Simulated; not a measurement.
# Run report: LaGdY₃Lu₂BiPt₁₆Si₁₆, geometry relaxation (part 1 of 4)

System: LaGdY₃Lu₂BiPt₁₆Si₁₆ (40 atoms in the cell).
Method: DFT PBEsol, scalar-relativistic, plane waves, PAW, spin-polarised.

The structure derives from an entry of the Crystallography Open Database. It belongs to a series of runs on one base structure; here: 1 Gd, 1 Bi, 1 La, 2 Lu, 3 Y on the 8 sites of Gd, cell and atoms relaxed.

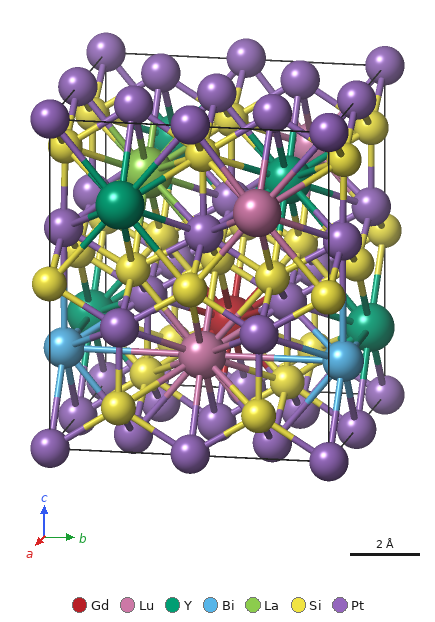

Fig. 1: The starting structure (ball-and-stick view of the cell of the calculation, seen slightly off an axis). An atom can appear more than once, as a periodic image.

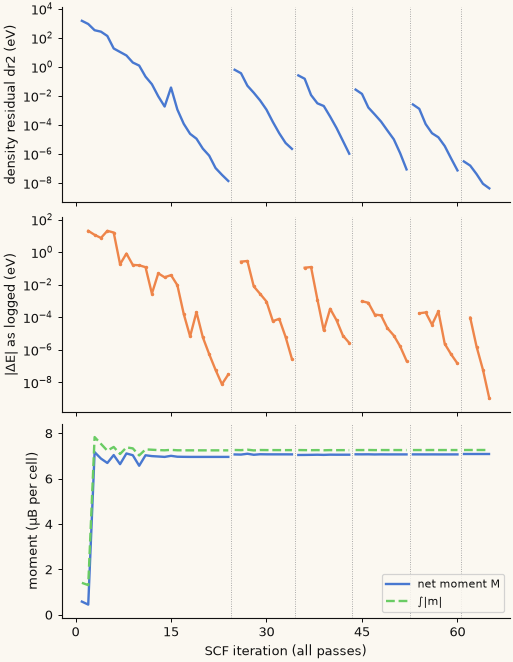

Fig. 2: Convergence of the self-consistent field: density residual dr2, size of the energy change and magnetic moment against the SCF iteration. The dotted lines part the SCF passes of the relaxation: geometry steps, rejected trials and re-solves on a re-selected basis. The 6 passes take 5 to 24 iterations each, 65 in all. The net moment goes from 0.6 to 7.1 μB per cell.

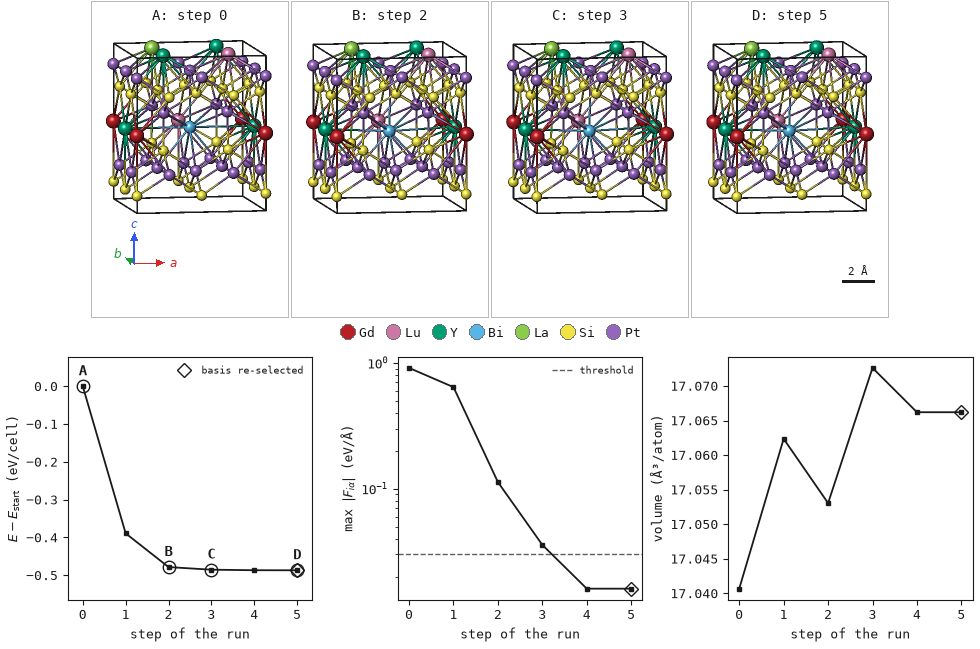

Fig. 3: Frames of the relaxation (ball-and-stick view of the cell of the calculation (origin shifted), seen slightly off an axis) above the curves, on which the letters mark them (the first geometry is step 0 here and step 1 in the log).

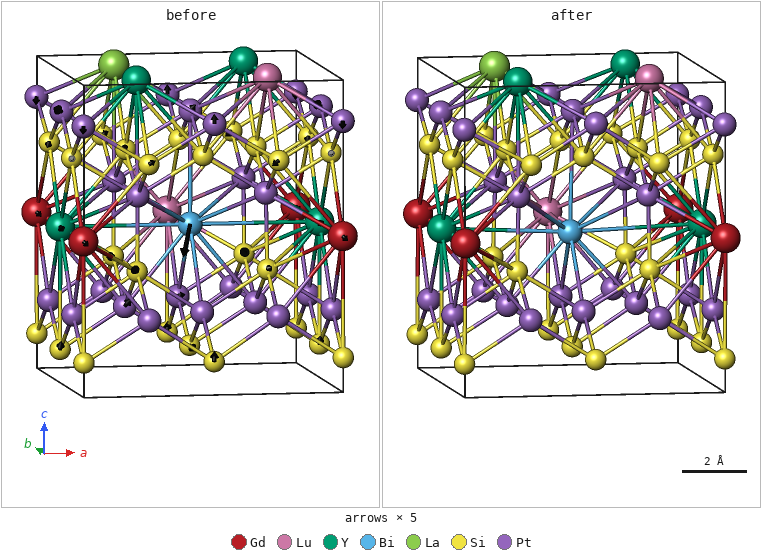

Fig. 4: Before (left) and after (right) the relaxation, at one scale (ball-and-stick view of the cell of the calculation (origin shifted), seen slightly off an axis). The black arrows give the displacements (without the part carried along by the change of the cell), magnified 5 times. The atom that moves furthest relative to the cell is Bi4 (0.22 Å). By element the largest moves are Bi 0.22 Å, Pt 0.09 Å, Si 0.09 Å, Y 0.05 Å, Gd 0.05 Å, Lu 0.04 Å. The volume changes by +0.1 %, with a 8.299 → 8.328 Å (+0.3 %), b 8.299 → 8.334 Å (+0.4 %), c 9.896 → 9.836 Å (−0.6 %). Among the contacts that change: Bi4–Pt27 3.306 → 3.045 Å, Bi4–Pt34 3.609 → 3.844 Å, Bi4–Pt30 3.241 → 3.035 Å, Bi4–Pt32 3.311 → 3.122 Å. The energy falls by 0.487 eV per cell of the calculation in 4 geometry steps. Largest force component: 0.91 eV/Å at the start, 0.016 eV/Å at the end. Pressure: 0.32 GPa at the start and 0.01 GPa at the end. A last SCF at the same geometry on a re-selected plane-wave basis shifts the energy by −0.2 meV per cell of the calculation. (Atoms are counted from 1 in the order of the input.)

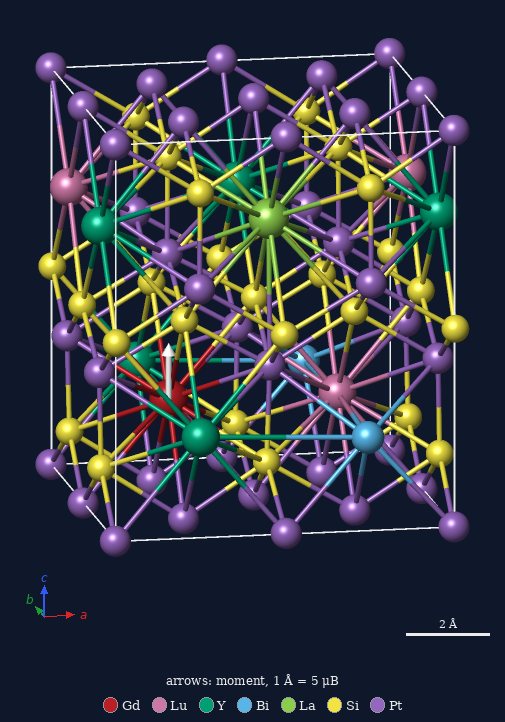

Fig. 5: Magnetic moments of the sites as white arrows (ball-and-stick view of the cell of the calculation, seen slightly off an axis); small moments hardly show. The run is collinear, so the axis drawn is arbitrary. Site moments: Gd1 (6.96 μB). They are counted near the atoms and needn't add up to the moment of the cell. Atoms are counted from 1 in the order of the input.

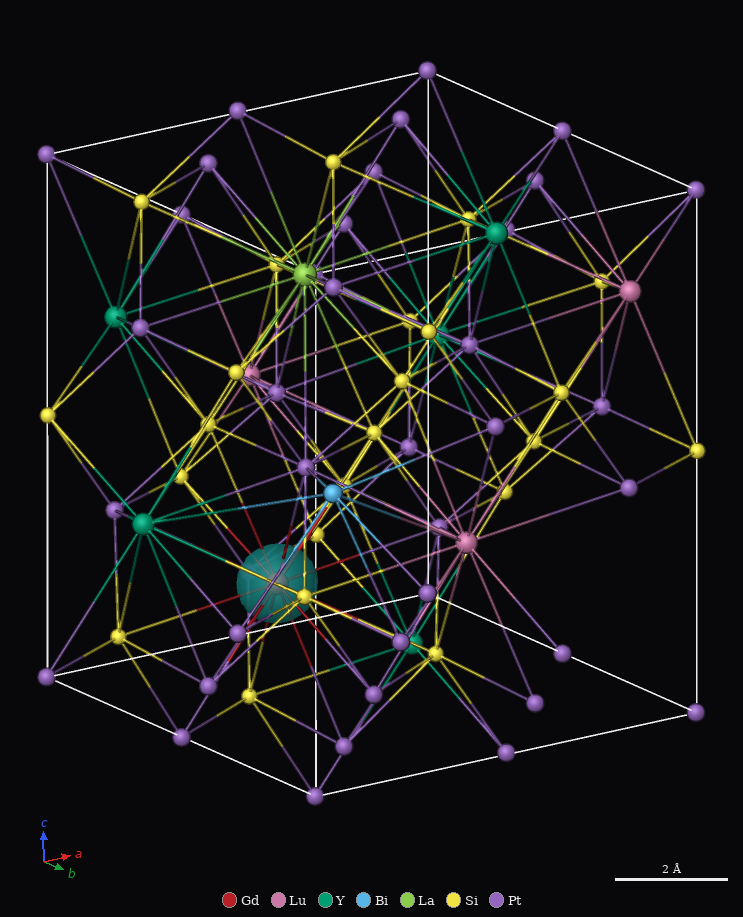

Fig. 6: Isosurface of the magnetisation density (up minus down) at +1 e/Å³ (teal), seen at an oblique angle. Sticks mark near contacts. The outline is the calculation cell. The spin density sits on Gd: +7.0 μB in one cell of 40 atoms. The cell of the calculation (40 atoms) carries 7.1 μB net. The fields are those of the smooth PAW valence density.

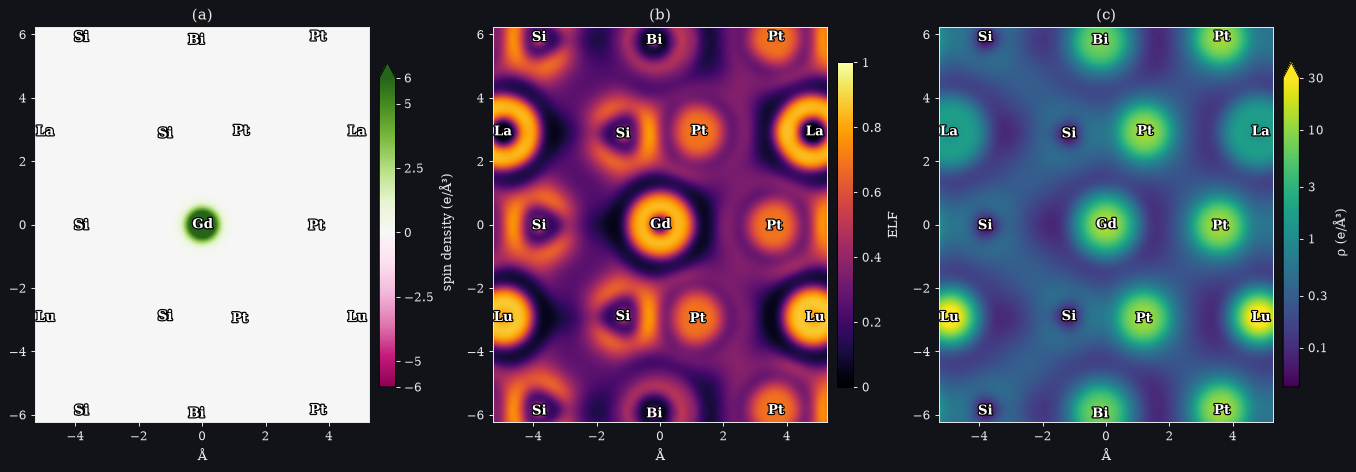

Fig. 7: (a) spin density (up minus down); (b) electron localisation function; (c) valence pseudo-density on the (110) plane of the calculation cell. The section cuts through Gd, Bi, La, Lu, Si and Pt sites. Si–Pt (2.37 Å): ρ is about 0.67 e/Å³ halfway; the ELF is about 0.50 at the midpoint. Gd–Si (3.10 Å): ρ at the midpoint is about 0.16 e/Å³; the ELF peaks at about 0.60 in the valence shell of Si, 1.0 Å from its nucleus, and drops to about 0.10 between the two atoms (no shared pair; the contact is polar). Lu–Si (3.11 Å): ρ at the midpoint is about 0.16 e/Å³; the ELF peaks at about 0.60 in the valence shell of Si, 1.0 Å from its nucleus, and drops to about 0.10 between the two atoms (no shared pair; the contact is polar). Away from the nuclei the density in this plane falls to 0.09 e/Å³ at its lowest. The strong features right at Gd, Bi, La, Lu and Pt lie inside the PAW spheres (semicore, d or f shells) and say nothing about bonding. The spin density sits on Gd: +7.0 μB in one cell of 40 atoms. The cell of the calculation (40 atoms) carries 7.1 μB net.

The input and output of the run follow.

Input:
```yaml
crystal:
  lattice:
    - [0.0, -8.2993462363, 0.0]
    - [-8.2993462363, 0.0, 0.0]
    - [0.0, 0.0, -9.8959889977]
  atoms:
    - { symbol: Gd, position: [0.2475069106, 0.5019236013, 0.2562857417], spin: 7.0 }
    - { symbol: Lu, position: [0.7504605122, 0.4972120357, 0.2536592747] }
    - { symbol: "Y", position: [0.2482747166, 0.9979293648, 0.256325277] }
    - { symbol: Bi, position: [0.7500325949, 1.002311824, 0.2557102557] }
    - { symbol: La, position: [0.5000217408, 0.2483043666, 0.74667953] }
    - { symbol: "Y", position: [0.0007768868, 0.2520411262, 0.7498607176] }
    - { symbol: "Y", position: [0.4963693354, 0.7504641536, 0.7450120479] }
    - { symbol: Lu, position: [0.0010335355, 0.7439008117, 0.7458969978] }
    - { symbol: Si, position: [0.5002822303, 0.0013851082, 0.4995573855] }
    - { symbol: Si, position: [0.0028862557, -0.0008238519, 0.5006897009] }
    - { symbol: Si, position: [0.4997934626, 0.5009395095, 0.4983675477] }
    - { symbol: Si, position: [0.0013698495, 0.5031037883, 0.5025454712] }
    - { symbol: Si, position: [0.2514169502, 0.2500592926, 0.5033134171] }
    - { symbol: Si, position: [0.7513819427, 0.248742297, 0.5037348122] }
    - { symbol: Si, position: [0.2468968161, 0.7482424849, 0.5003238351] }
    - { symbol: Si, position: [0.7537951172, 0.7491630421, 0.4992758876] }
    - { symbol: Si, position: [0.2494221114, 0.5003255296, 0.8672402051] }
    - { symbol: Si, position: [0.7510452135, 0.4975507367, 0.8631874243] }
    - { symbol: Si, position: [0.2485807903, 1.0021042868, 0.8632804843] }
    - { symbol: Si, position: [0.7481669421, 1.0051011717, 0.8675990353] }
    - { symbol: Si, position: [0.4983404915, 0.2483734234, 0.1345820352] }
    - { symbol: Si, position: [0.0020458222, 0.2464752812, 0.1337266718] }
    - { symbol: Si, position: [0.4999156856, 0.7512056388, 0.1316466201] }
    - { symbol: Si, position: [0.0020839402, 0.7494592812, 0.1307146991] }
    - { symbol: Pt, position: [0.501504812, 0.4987444702, 0.998774258] }
    - { symbol: Pt, position: [-0.0006045666, 0.503802307, 1.0034205482] }
    - { symbol: Pt, position: [0.4976569349, 0.9997931427, 0.9972674195] }
    - { symbol: Pt, position: [0.0006294012, 1.001265902, 1.0010836682] }
    - { symbol: Pt, position: [0.2495978954, 0.2475651124, -0.0016914675] }
    - { symbol: Pt, position: [0.7469605375, 0.2496720221, 0.002245726] }
    - { symbol: Pt, position: [0.2527114655, 0.7481393513, -0.0014465317] }
    - { symbol: Pt, position: [0.7503069298, 0.7482070152, -0.0022632829] }
    - { symbol: Pt, position: [0.2543143948, 0.0035362978, 0.624506758] }
    - { symbol: Pt, position: [0.7500075887, -0.0003835545, 0.620441514] }
    - { symbol: Pt, position: [0.2476503361, 0.5008959802, 0.624569768] }
    - { symbol: Pt, position: [0.7539371342, 0.5031549576, 0.6234618284] }
    - { symbol: Pt, position: [0.5016860482, 0.2521237373, 0.3754920521] }
    - { symbol: Pt, position: [0.0010169594, 0.2503722328, 0.3771629671] }
    - { symbol: Pt, position: [0.5026246737, 0.7526394692, 0.3752114357] }
    - { symbol: Pt, position: [-0.0041837341, 0.7499015832, 0.3757584184] }
basis:
  ecutwfc: 420
kpoints:
  mp_grid: { grid: [4, 4, 2] }
hamiltonian:
  xc: pbesol
scf:
  occupations: { method: gaussian, width: 0.05 }
  lower_state_search: "off"
output:
  forces: true
  stress: true
  eigenvalues: true
  populations: true
  hubbard: { sites: [{ species: Gd, l: f }] }
  write_density: true
  write_potential: true
  elf: true
  volumetric_format: npy
magnetization:
  spin_polarized: true
relax:
  adjacent_minimum: "off"
  f_tol: 0.03
  max_steps: 45
  cell: { stress_tol: 0.2 }
```

Launched with:
```bash
dft run input.yaml --threads 8 --pin off --max-ram 14336MiB --backend cpu --events-out ev --progress --plain --runs-dir out
```

What the program printed:
```
Gd: projections on atomic orbitals take those of the free atom [Kr 4d10] 4f7 5s2 5p6 5d1 6s2, of charge +0.00 (hamiltonian.pseudopotentials.projection_atoms); the dataset's partial waves leave at most 2.5e-4 of an orbital's norm unspanned inside its sphere
Lu: projections on atomic orbitals take those of the free atom [Kr 4d10] 4f14 5s2 5p6 5d1 6s2, of charge +0.00 (hamiltonian.pseudopotentials.projection_atoms); the dataset's partial waves leave at most 5.1e-5 of an orbital's norm unspanned inside its sphere
La: projections on atomic orbitals take those of the free atom [Kr 4d10] 4f0 5s2 5p6 5d1 6s2, of charge +0.00 (hamiltonian.pseudopotentials.projection_atoms); the dataset's partial waves leave at most 1.9e-5 of an orbital's norm unspanned inside its sphere
Engine: dft, x86_64-unknown-linux-gnu
Pseudopotentials: kind: paw
Pseudopotential: Gd, paw, valence charge 18, recommended cutoff 420 eV (normal), Gd.paw
Pseudopotential: Lu, paw, valence charge 25, recommended cutoff 420 eV (normal), Lu.paw
Pseudopotential: Y, paw, valence charge 11, recommended cutoff 420 eV (normal), Y.paw
Pseudopotential: Bi, paw, valence charge 15, recommended cutoff 420 eV (normal), Bi.paw
Pseudopotential: La, paw, valence charge 11, recommended cutoff 420 eV (normal), La.paw
Pseudopotential: Si, paw, valence charge 4, recommended cutoff 420 eV (normal), Si.paw
Pseudopotential: Pt, paw, valence charge 18, recommended cutoff 420 eV (normal), Pt.paw
Functional definition: PBEsol
  exchange = pbesol_x
  correlation = pbesol_c
Crystal: 40 atoms, lattice volume = 681.627 Å³
Basis set: ecut = 420 eV, 13345 PW (Γ), exchange–correlation on 120×120×144 points (8 copies of the dense FFT grid, shifted against one another)
Bands: 292, of which v1, the nominal top of the filled ones, is band 240 counted from 1 (239 counted from 0)
Symmetry: 1 space group operations
Space group: P1 (ITA 1), of the structure as read, at distance tolerance 8.8e-5 Å
Magnetic group: BNS 1.1 (UNI 1), of the structure as read, at distance tolerance 8.8e-5 Å
k-points: 20 of 32 (time reversal used)
Non-local potential: Gd, projectors of the file, l = 0: 3, l = 1: 2, l = 2: 2, l = 3: 3
Non-local potential: Lu, projectors of the file, l = 0: 3, l = 1: 2, l = 2: 2, l = 3: 3
Non-local potential: Y, projectors of the file, l = 0: 3, l = 1: 2, l = 2: 2, l = 3: 1
Non-local potential: Bi, projectors of the file, l = 0: 2, l = 1: 2, l = 2: 2, l = 3: 2
Non-local potential: La, projectors of the file, l = 0: 3, l = 1: 2, l = 2: 2, l = 3: 3
Non-local potential: Si, projectors of the file, l = 0: 2, l = 1: 2, l = 2: 2
Non-local potential: Pt, projectors of the file, l = 0: 3, l = 1: 2, l = 2: 2, l = 3: 1
PAW form: soft (Blöchl's): semilocal exchange-correlation on the pseudo side does not see the compensation charge
PAW frozen core: Gd, regenerated for the run's functional, and the local potential with it (the file was generated under x = pbe(κ = 0.804, μ = 0.2195149727645171), c = pbe(β = 0.06672455060314922))
PAW frozen core: Lu, regenerated for the run's functional, and the local potential with it (the file was generated under x = pbe(κ = 0.804, μ = 0.2195149727645171), c = pbe(β = 0.06672455060314922))
PAW frozen core: Y, regenerated for the run's functional, and the local potential with it (the file was generated under x = pbe(κ = 0.804, μ = 0.2195149727645171), c = pbe(β = 0.06672455060314922))
PAW frozen core: Bi, regenerated for the run's functional, and the local potential with it (the file was generated under x = pbe(κ = 0.804, μ = 0.2195149727645171), c = pbe(β = 0.06672455060314922))
PAW frozen core: La, regenerated for the run's functional, and the local potential with it (the file was generated under x = pbe(κ = 0.804, μ = 0.2195149727645171), c = pbe(β = 0.06672455060314922))
PAW frozen core: Si, regenerated for the run's functional, and the local potential with it (the file was generated under x = pbe(κ = 0.804, μ = 0.2195149727645171), c = pbe(β = 0.06672455060314922))
PAW frozen core: Pt, regenerated for the run's functional, and the local potential with it (the file was generated under x = pbe(κ = 0.804, μ = 0.2195149727645171), c = pbe(β = 0.06672455060314922))
PAW one-centre angular grid: Gd, 590 points (default); XC on 64 Gauss nodes
PAW one-centre angular grid: Lu, 590 points (default); XC on 64 Gauss nodes
PAW one-centre angular grid: Y, 590 points (default); XC on 64 Gauss nodes
PAW one-centre angular grid: Bi, 590 points (default); XC on 64 Gauss nodes
PAW one-centre angular grid: La, 590 points (default); XC on 64 Gauss nodes
PAW one-centre angular grid: Si, 110 points (default); XC on 64 Gauss nodes
PAW one-centre angular grid: Pt, 590 points (default); XC on 64 Gauss nodes
Initial density: superposition of atomic densities (chi_scale 0.1, normalization cell, long waves kept (reshape's long-wave potential 0.11 eV rms))
Starting moments: Σ|m| = 7 μB on 1 of 40 sites
Initial wavefunctions: pseudopotential atomic-orbital guess
Functional: x = pbesol(κ = 0.804, μ = 0.12345679012345678), c = pbesol(β = 0.046)
```

Run time: the PBEsol cell relaxation behind this (40 atoms in its input) took 8.4 min of wall time on 8 threads of AMD EPYC 9R45 (Zen 5), with a peak memory of 10 GiB. The host was shared, so the time is rough. The program was a development build.
